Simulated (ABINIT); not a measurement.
# A GW run on SnS2 (P-3m1) in ABINIT, with inputs changed

What do changed inputs do to GW on SnS2 (P-3m1)?

Main program and level: ABINIT 10.8.3; PBE and many-body steps on it, plane waves.

### 1. The structure

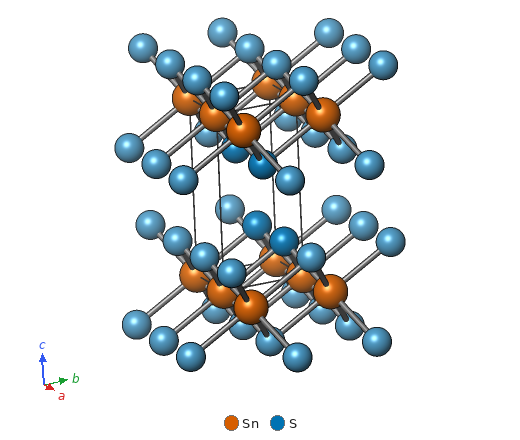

The cell as given, slightly off an axis (tin orange, sulfur blue). 2×1×1 cells are drawn. Some periodic images of atoms are drawn too.

 The runs that relaxed it are not among those shown.

### 2. Screening, 3×3×2 mesh, 107 bands, screening to 136.1 eV

This step: ABINIT 10.8.3; RPA screening on PBE, plane waves, norm-conserving pseudopotentials.

The RPA dielectric matrix is built and inverted for each q.

run.abi reads:

```
acell 3*1.0 Angstrom
rprim 
  3.645599877581 0.000000028408 0.000000000000
  -1.822799963392 3.157182091815 0.000000000000
  0.000000000000 0.000000000000 5.893400000000
ntypat 2
znucl 50 16
natom 3
typat 1 2 2
xred 
  0.000000000000 -0.000000000000 0.000000000000
  0.333333333333 0.666666666667 0.252241545386
  0.666666666667 0.333333333333 0.747758454614
pp_dirpath "pseudos"
pseudos "Sn.upf, S.upf"
ecut 38
ngkpt 3 3 2
nshiftk 1
shiftk 0 0 0
kptopt 1
chksymbreak 0
istwfk *1
occopt 1
irdwfk 1
optdriver 3
nband 107
ecuteps 5
inclvkb 2
awtr 1
symchi 1
indata_prefix "in"
outdata_prefix "out"
tmpdata_prefix "tmp"
```

Started as:

```bash
$ OMP_NUM_THREADS=1 mpirun -n 4 abinit run.abi > log
```

What it wrote:

```text
.Version 10.8.3 of ABINIT. v10.8.2 released Aug 2026.

 Symmetries : space group P-3 m 1 (#164); Bravais hP (primitive hexag.)
[... echo of the input left out ...]
== DATASET  1 ==================================================================
-   mpi_nproc: 4, omp_nthreads: 1 (-1 if OMP is not activated)

--- !DatasetInfo
iteration_state: {dtset: 1, }
dimensions: {natom: 3, nkpt: 6, mband: 107, nsppol: 1, nspinor: 1, nspden: 1, mpw: 5179, }
cutoff_energies: {ecut:  38.0, pawecutdg:  -1.0, }
electrons: {nelect:   3.40000000E+01, charge:   0.00000000E+00, occopt:   1.00000000E+00, tsmear:   1.00000000E-02, }

 SCREENING: Calculation of the susceptibility and dielectric matrices

 Based on a program developped by R.W. Godby, V. Olevano, G. Onida, and L. Reining.
 Incorporated in ABINIT by V. Olevano, G.-M. Rignanese, and M. Torrent.
.Using double precision arithmetic ; gwpc =  8

[... cell and pseudopotentials left out ...]
--------------------------------------------------------------------------------

 ==== K-mesh for the wavefunctions ====
 Number of points in the irreducible wedge :     6
[... list of points left out ...]
 Together with 12 symmetry operations and time-reversal symmetry
 yields    18 points in the full Brillouin Zone.

 ==== Q-mesh for the screening function ====
 Number of points in the irreducible wedge :     6
[... list of points left out ...]
 Together with 12 symmetry operations and time-reversal symmetry
 yields    18 points in the full Brillouin Zone.

 setmesh: FFT mesh size selected  =    24x   24x   45
          total number of points  =        25920

 vcoul_init : cutoff-mode = AUXILIARY_FUNCTION
 q-points for optical limit:   1
     1)      0.000010    0.000020    0.000030

- screening: taking advantage of time-reversal symmetry
- Maximum band index for partially occupied states nbvw = 17
- Remaining bands to be divided among processors   nbcw = 90
- Number of bands treated by each node ~22

 Number of electrons calculated from density =   34.0000; Expected =   34.0000
 average of density, n =  0.074276
 r_s =    1.4758
 omega_plasma =   26.2893 [eV]

 calculating chi0 at frequencies [eV] :
  1    0.000000E+00    0.000000E+00
  2    0.000000E+00    2.628933E+01

--------------------------------------------------------------------------------
  q-point number  1        q = ( 0.000000, 0.000000, 0.000000) [r.l.u.]
--------------------------------------------------------------------------------
[... chi0 elements left out ...]
 For q-point:  0.000010 0.000020 0.000030
  dielectric constant =  11.3707
  dielectric constant without local fields =  13.2525

  Average fulfillment of the sum rule on Im[epsilon] for q-point    1 :     58.89  [%]
[... wings left out ...]
  q-point number  2        q = ( 0.333333, 0.000000, 0.000000) [r.l.u.]
--------------------------------------------------------------------------------
[... chi0 elements left out ...]
  Average fulfillment of the sum rule on Im[epsilon] for q-point    2 :     63.77  [%]

 [... 4 further q-points ...]
```

Run time: 31 s. Hardware: 4 MPI ranks of Intel Xeon Platinum 8259CL at 2.50GHz (Skylake/Cascade Lake), shared host; peak memory 0.77 GiB; 2.1 min of CPU time.

Numbers from this step:

```yaml
eps_infinity_with_local_fields_on_this_mesh_along_the_program_s_q_direction: 11.37
the_same_without_local_fields: 13.25
plasma_frequency: 26.29 eV
plane_waves_in_the_screening_matrix: 251
```

Local fields lower ε∞ by 14 %. On a Γ-centred mesh this coarse the value itself is usually too large, while a short band sum pulls it down.

### 3. Base

The self-energy is evaluated for the states that the input lists, and the levels follow from it, in one-shot runs by the linearised quasiparticle equation.

This step: G0W0 on PBE, plane waves, norm-conserving pseudopotentials.

run.abi, as its differences from that of step 2:

```diff
@@ -24,8 +24,17 @@
 irdwfk 1
-optdriver 3
+optdriver 4
 nband 107
+gwcalctyp 0
+ecutsigx 38
+symsigma 1
+nkptgw 2
+kptgw 
+  0.0000000000 0.0000000000 0.0000000000
+  0.3333333333 0.0000000000 0.5000000000
+bdgw 
+  15 19
+  16 19
 ecuteps 5
-inclvkb 2
-awtr 1
-symchi 1
+irdscr 1
+ppmodel 1
 indata_prefix "in"
```

What it wrote:

```text
.Version 10.8.3 of ABINIT. v10.8.2 released Aug 2026.

 Symmetries : space group P-3 m 1 (#164); Bravais hP (primitive hexag.)
[... echo of the input left out ...]
== DATASET  1 ==================================================================
-   mpi_nproc: 4, omp_nthreads: 1 (-1 if OMP is not activated)

--- !DatasetInfo
iteration_state: {dtset: 1, }
dimensions: {natom: 3, nkpt: 6, mband: 107, nsppol: 1, nspinor: 1, nspden: 1, mpw: 5179, }
cutoff_energies: {ecut:  38.0, pawecutdg:  -1.0, }
electrons: {nelect:   3.40000000E+01, charge:   0.00000000E+00, occopt:   1.00000000E+00, tsmear:   1.00000000E-02, }

 SIGMA: Calculation of the GW corrections

 Based on a program developped by R.W. Godby, V. Olevano, G. Onida, and L. Reining.
 Incorporated in ABINIT by V. Olevano, G.-M. Rignanese, and M. Torrent.
.Using double precision arithmetic ; gwpc =  8

[... cell and pseudopotentials left out ...]
--------------------------------------------------------------------------------

 ==== K-mesh for the wavefunctions ====
 Number of points in the irreducible wedge :     6
[... list of points left out ...]
 Together with 12 symmetry operations and time-reversal symmetry
 yields    18 points in the full Brillouin Zone.

 ==== Q-mesh for screening function ====
 Number of points in the irreducible wedge :     6
[... list of points left out ...]
 Together with 12 symmetry operations and time-reversal symmetry
 yields    18 points in the full Brillouin Zone.

 vcoul_init : cutoff-mode = AUXILIARY_FUNCTION
 q-points for optical limit:   1
     1)      0.000010    0.000020    0.000030
 setmesh: FFT mesh size selected  =    36x   36x   64
          total number of points  =        82944

 Number of electrons calculated from density =   34.0000; Expected =   34.0000
 average of density, n =  0.074276
 r_s =    1.4758
 omega_plasma =   26.2893 [eV]

 === KS Band Gaps ===
  >>>> For spin  1
   Minimum direct gap =   1.9251 [eV], located at k-point      :   0.0000  0.0000  0.0000
   Fundamental gap    =   1.8758 [eV], Top of valence bands at :   0.0000  0.0000  0.0000
                                       Bottom of conduction at :   0.3333  0.0000  0.5000
 SIGMA fundamental parameters:
 PLASMON POLE MODEL  1
 number of plane-waves for SigmaX                 5179
 number of plane-waves for SigmaC and W            251
 number of plane-waves for wavefunctions          5179
 number of bands                                   107
 number of independent spin polarizations            1
 number of spinorial components                      1
 number of k-points in IBZ                           6
 number of q-points in IBZ                           6
 number of symmetry operations                      12
 number of k-points in BZ                           18
 number of q-points in BZ                           18
 number of frequencies for dSigma/dE                 9
 frequency step for dSigma/dE [eV]                0.25
 number of omega for Sigma on real axis              0
 max omega for Sigma on real axis  [eV]           0.00
 zcut for avoiding poles [eV]                     0.10

 EPSILON^-1 parameters (SCR file):
 dimension of the eps^-1 matrix on file            251
 dimension of the eps^-1 matrix used               251
 number of plane-waves for wavefunctions          5179
 number of bands                                   107
 number of q-points in IBZ                           6
 number of frequencies                               2
 number of real frequencies                          1
 number of imag frequencies                          1

 matrix elements of self-energy operator (all in [eV])

 Perturbative Calculation

--- !SelfEnergy_ee
iteration_state: {dtset: 1, }
kpoint     : [   0.000,    0.000,    0.000, ]
spin       : 1
KS_gap     :    1.925
QP_gap     :    2.812
Delta_QP_KS:    0.887
data: !SigmaeeData |
     Band     E0 <VxcDFT>   SigX SigC(E0)      Z dSigC/dE  Sig(E)    E-E0       E
       15   4.422 -13.639 -16.287   2.251   0.770  -0.299 -13.944  -0.305   4.117
       16   4.422 -13.639 -16.287   2.251   0.770  -0.299 -13.944  -0.305   4.117
       17   4.746 -13.501 -16.067   2.152   0.771  -0.298 -13.820  -0.319   4.427
       18   6.671 -13.073  -8.875  -3.485   0.797  -0.255 -12.505   0.568   7.239
       19   8.465 -10.906  -6.206  -4.132   0.809  -0.237 -10.446   0.459   8.924

--- !SelfEnergy_ee
iteration_state: {dtset: 1, }
kpoint     : [   0.333,    0.000,    0.500, ]
spin       : 1
KS_gap     :    2.378
QP_gap     :    3.265
Delta_QP_KS:    0.886
data: !SigmaeeData |
     Band     E0 <VxcDFT>   SigX SigC(E0)      Z dSigC/dE  Sig(E)    E-E0       E
       16   3.697 -12.715 -15.586   2.352   0.770  -0.298 -13.116  -0.400   3.297
       17   4.244 -13.340 -16.039   2.259   0.769  -0.300 -13.678  -0.338   3.906
       18   6.622 -12.867  -8.977  -3.200   0.795  -0.259 -12.319   0.548   7.170
       19   9.731 -11.008  -6.283  -4.171   0.802  -0.247 -10.564   0.444  10.176

== END DATASET(S) ==============================================================
================================================================================

 -outvars: echo values of variables after computation  --------
           etotal      0.0000000000E+00
            nband         107
             nkpt           6
          spgroup         164
 [... the other variables as echoed above ...]

 Calculation completed.
```

Elapsed: 17 s, on 4 MPI ranks; peak memory 0.74 GiB; 67 s of CPU time.

This step gave:

| Quantity | Value |
| --- | --- |
| G0W0 gap on the points computed | 2.743 eV |
| starting gap on the mesh | 1.876 eV |
| k of the valence top | 0, 0, 0 |
| k of the conduction bottom | 0.3333, 0, 0.5 |
| Z at the valence top | 0.771 |
| Z at the conduction bottom | 0.795 |
| least direct G0W0 gap on the computed points | 2.812 eV |

The gap on the mesh goes from 1.88 eV to 2.74 eV, a correction of +0.87 eV.

### 4. Smaller part of the screening matrix

run.abi, as its differences from that of step 3:

```diff
@@ -36,3 +36,3 @@
   16 19
-ecuteps 5
+ecuteps 1.2
 irdscr 1
```

What it wrote:

```text
.Version 10.8.3 of ABINIT. v10.8.2 released Aug 2026.

 Symmetries : space group P-3 m 1 (#164); Bravais hP (primitive hexag.)
[... echo of the input left out ...]
== DATASET  1 ==================================================================
-   mpi_nproc: 4, omp_nthreads: 1 (-1 if OMP is not activated)

--- !DatasetInfo
iteration_state: {dtset: 1, }
dimensions: {natom: 3, nkpt: 6, mband: 107, nsppol: 1, nspinor: 1, nspden: 1, mpw: 5179, }
cutoff_energies: {ecut:  38.0, pawecutdg:  -1.0, }
electrons: {nelect:   3.40000000E+01, charge:   0.00000000E+00, occopt:   1.00000000E+00, tsmear:   1.00000000E-02, }

 SIGMA: Calculation of the GW corrections

 Based on a program developped by R.W. Godby, V. Olevano, G. Onida, and L. Reining.
 Incorporated in ABINIT by V. Olevano, G.-M. Rignanese, and M. Torrent.
.Using double precision arithmetic ; gwpc =  8

[... cell and pseudopotentials left out ...]
--------------------------------------------------------------------------------

 ==== K-mesh for the wavefunctions ====
 Number of points in the irreducible wedge :     6
[... list of points left out ...]
 Together with 12 symmetry operations and time-reversal symmetry
 yields    18 points in the full Brillouin Zone.

 ==== Q-mesh for screening function ====
 Number of points in the irreducible wedge :     6
[... list of points left out ...]
 Together with 12 symmetry operations and time-reversal symmetry
 yields    18 points in the full Brillouin Zone.

 vcoul_init : cutoff-mode = AUXILIARY_FUNCTION
 q-points for optical limit:   1
     1)      0.000010    0.000020    0.000030
 setmesh: FFT mesh size selected  =    36x   36x   64
          total number of points  =        82944

 Number of electrons calculated from density =   34.0000; Expected =   34.0000
[...]
number of omega for Sigma on real axis              0
 max omega for Sigma on real axis  [eV]           0.00
 zcut for avoiding poles [eV]                     0.10

 EPSILON^-1 parameters (SCR file):
 dimension of the eps^-1 matrix on file            251
 dimension of the eps^-1 matrix used                35
 number of plane-waves for wavefunctions          5179
 number of bands                                   107
 number of q-points in IBZ                           6
 number of frequencies                               2
 number of real frequencies                          1
 number of imag frequencies                          1

 matrix elements of self-energy operator (all in [eV])

 Perturbative Calculation

--- !SelfEnergy_ee
iteration_state: {dtset: 1, }
kpoint     : [   0.000,    0.000,    0.000, ]
spin       : 1
KS_gap     :    1.925
QP_gap     :    2.654
Delta_QP_KS:    0.728
data: !SigmaeeData |
     Band     E0 <VxcDFT>   SigX SigC(E0)      Z dSigC/dE  Sig(E)    E-E0       E
       15   4.422 -13.639 -16.287   2.580   0.788  -0.268 -13.693  -0.054   4.368
       16   4.422 -13.639 -16.287   2.580   0.788  -0.268 -13.693  -0.054   4.368
       17   4.746 -13.501 -16.067   2.587   0.790  -0.265 -13.485   0.017   4.763
[...]
--- !SelfEnergy_ee
iteration_state: {dtset: 1, }
kpoint     : [   0.333,    0.000,    0.500, ]
spin       : 1
KS_gap     :    2.378
QP_gap     :    3.211
Delta_QP_KS:    0.832
data: !SigmaeeData |
     Band     E0 <VxcDFT>   SigX SigC(E0)      Z dSigC/dE  Sig(E)    E-E0       E
[...]
18   6.622 -12.867  -8.977  -2.975   0.808  -0.238 -12.128   0.739   7.361
       19   9.731 -11.008  -6.283  -4.012   0.813  -0.231 -10.429   0.579  10.311

== END DATASET(S) ==============================================================
================================================================================

 -outvars: echo values of variables after computation  --------
           etotal      0.0000000000E+00
            nband         107
             nkpt           6
          spgroup         164
 [... the other variables as echoed above ...]

 Calculation completed.
```

Elapsed: 6.3 s, on 4 MPI ranks; peak memory 0.54 GiB; 24 s of CPU time.

Numbers from this step:

* G0W0 gap on the points computed: 2.598 eV
* starting gap on the mesh: 1.876 eV
* k of the valence top: 0, 0, 0
* k of the conduction bottom: 0.3333, 0, 0.5
* Z at the valence top: 0.79
* Z at the conduction bottom: 0.808
* least direct G0W0 gap on the computed points: 2.654 eV

### 5. Exchange cutoff

run.abi, as its differences from that of step 4:

```diff
@@ -27,3 +27,3 @@
 gwcalctyp 0
-ecutsigx 38
+ecutsigx 5.7
 symsigma 1
@@ -36,3 +36,3 @@
   16 19
-ecuteps 1.2
+ecuteps 5
 irdscr 1
```

What it wrote:

```text
.Version 10.8.3 of ABINIT. v10.8.2 released Aug 2026.

 Symmetries : space group P-3 m 1 (#164); Bravais hP (primitive hexag.)
[... echo of the input left out ...]
== DATASET  1 ==================================================================
-   mpi_nproc: 4, omp_nthreads: 1 (-1 if OMP is not activated)

--- !DatasetInfo
iteration_state: {dtset: 1, }
dimensions: {natom: 3, nkpt: 6, mband: 107, nsppol: 1, nspinor: 1, nspden: 1, mpw: 5179, }
cutoff_energies: {ecut:  38.0, pawecutdg:  -1.0, }
electrons: {nelect:   3.40000000E+01, charge:   0.00000000E+00, occopt:   1.00000000E+00, tsmear:   1.00000000E-02, }

 SIGMA: Calculation of the GW corrections

 Based on a program developped by R.W. Godby, V. Olevano, G. Onida, and L. Reining.
 Incorporated in ABINIT by V. Olevano, G.-M. Rignanese, and M. Torrent.
.Using double precision arithmetic ; gwpc =  8

[... cell and pseudopotentials left out ...]
--------------------------------------------------------------------------------

 ==== K-mesh for the wavefunctions ====
 Number of points in the irreducible wedge :     6
[... list of points left out ...]
 Together with 12 symmetry operations and time-reversal symmetry
 yields    18 points in the full Brillouin Zone.

 ==== Q-mesh for screening function ====
 Number of points in the irreducible wedge :     6
[... list of points left out ...]
 Together with 12 symmetry operations and time-reversal symmetry
 yields    18 points in the full Brillouin Zone.

 vcoul_init : cutoff-mode = AUXILIARY_FUNCTION
 q-points for optical limit:   1
     1)      0.000010    0.000020    0.000030
 setmesh: FFT mesh size selected  =    24x   24x   45
          total number of points  =        25920

 Number of electrons calculated from density =   34.0000; Expected =   34.0000
[...]
number of omega for Sigma on real axis              0
 max omega for Sigma on real axis  [eV]           0.00
 zcut for avoiding poles [eV]                     0.10

 EPSILON^-1 parameters (SCR file):
 dimension of the eps^-1 matrix on file            251
 dimension of the eps^-1 matrix used               251
 number of plane-waves for wavefunctions          5179
 number of bands                                   107
 number of q-points in IBZ                           6
 number of frequencies                               2
 number of real frequencies                          1
 number of imag frequencies                          1

 matrix elements of self-energy operator (all in [eV])

 Perturbative Calculation

--- !SelfEnergy_ee
iteration_state: {dtset: 1, }
kpoint     : [   0.000,    0.000,    0.000, ]
spin       : 1
KS_gap     :    1.925
QP_gap     :    3.215
Delta_QP_KS:    1.290
data: !SigmaeeData |
     Band     E0 <VxcDFT>   SigX SigC(E0)      Z dSigC/dE  Sig(E)    E-E0       E
       15   4.422 -13.639 -16.052   2.251   0.770  -0.299 -13.763  -0.125   4.298
       16   4.422 -13.639 -16.052   2.251   0.770  -0.299 -13.763  -0.125   4.298
       17   4.746 -13.501 -15.967   2.152   0.771  -0.298 -13.743  -0.242   4.505
[...]
--- !SelfEnergy_ee
iteration_state: {dtset: 1, }
kpoint     : [   0.333,    0.000,    0.500, ]
spin       : 1
KS_gap     :    2.378
QP_gap     :    3.581
Delta_QP_KS:    1.202
data: !SigmaeeData |
     Band     E0 <VxcDFT>   SigX SigC(E0)      Z dSigC/dE  Sig(E)    E-E0       E
[...]
18   6.622 -12.867  -8.393  -3.200   0.795  -0.259 -11.855   1.012   7.634
       19   9.731 -11.008  -5.979  -4.171   0.802  -0.247 -10.320   0.689  10.420

== END DATASET(S) ==============================================================
================================================================================

 -outvars: echo values of variables after computation  --------
           etotal      0.0000000000E+00
            nband         107
             nkpt           6
          spgroup         164
 [... the other variables as echoed above ...]

 Calculation completed.
```

Wall time 16 s (4 MPI ranks); peak memory 0.72 GiB.

Numbers from this step:

| Item | Value |
| --- | --- |
| G0W0 gap on the points computed | 3.129 eV |
| starting gap on the mesh | 1.876 eV |
| k of the valence top | 0, 0, 0 |
| k of the conduction bottom | 0.3333, 0, 0.5 |
| Z at the valence top | 0.771 |
| Z at the conduction bottom | 0.795 |
| least direct G0W0 gap on the computed points | 3.215 eV |

[end of part 1 of 2]

[Paths, hosts, dates, memory and timing lines, banners, echoed tables and standing remarks are left out of the program output.]

[Logs are printed without paths, hosts, clocks, repeated set-up lines and the standing remarks that a program may print on its own settings, such as how far it seeks lower states.]

[Runs of the session that timed out or met a known fault of the program may be left out.]

[Hosts, paths, dates, database ids (printed as entryN), source tags and the programs' standing remarks are cut or masked in the printed files.]

[G0W0 gaps are taken among the corrected bands and points alone; a level outside them can change the order at an edge.]

[Where the unnamed code stands beside ABINIT at settings called matched, ABINIT's density can come from a denser mesh and the files from another edition; pairs whose starting gaps differed by over 0.03 eV were left out, so agreement reads better than it is.]
